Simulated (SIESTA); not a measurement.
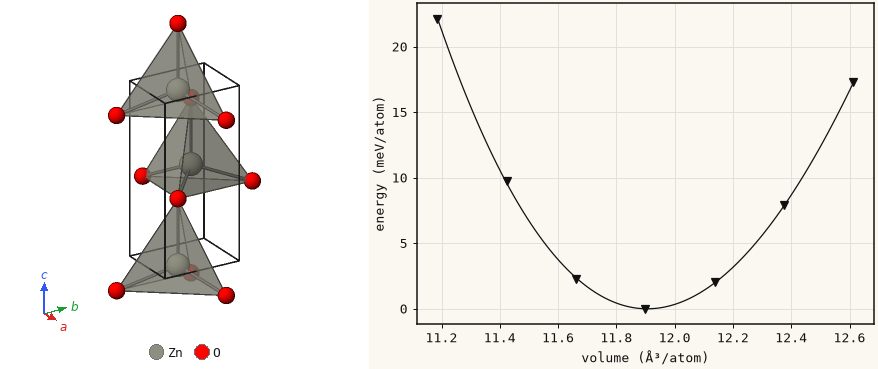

**Figure.** Energy against volume for ZnO, space group P6_3mc (No. 186). The conventional cell is drawn beside the plot.

A third-order Birch–Murnaghan fit gives V0 = 11.91 Å³/atom, B0 = 146 GPa and B′ = 4.4. The energy is 22.14 meV/atom at volume 11.19 Å³/atom and 17.27 meV/atom at 12.61 Å³/atom; the lowest computed point is at volume 11.90 Å³/atom (−0.05 meV/atom).

Calculation (SIESTA 5.4.2): DFT in numerical atomic orbitals with pseudopotentials, no spin polarisation; energies at scaled volumes of the given cell, shape and fractions fixed, counted from the fit's minimum, third-order Birch-Murnaghan fit. Level: AM05.

- k mesh: 9×9×5
- occupations: Fermi–Dirac
- smearing width: 0.05 eV
- potentials: PseudoDojo 0.4 standard, converted to PSML, two zetas on semicore shells
- program settings: basis DZP, mesh cutoff 800 Ry

Cell as given: a = 3.249 Å, b = 3.249 Å, c = 5.206 Å, α = 90.00°, β = 90.00°, γ = 120.00°; 4 atoms.

Note: short basis over semicore shells; valence orbitals made in semicore potential; shape and atomic fractions are frozen while scaling, which makes layered, chain and framework solids too stiff.

Run time: the AM05 equation of state behind this (4 atoms in its input) took 2.4 min on one thread of AMD EPYC 9R45 (Zen 5). The host was shared with other jobs, which can slow a run.
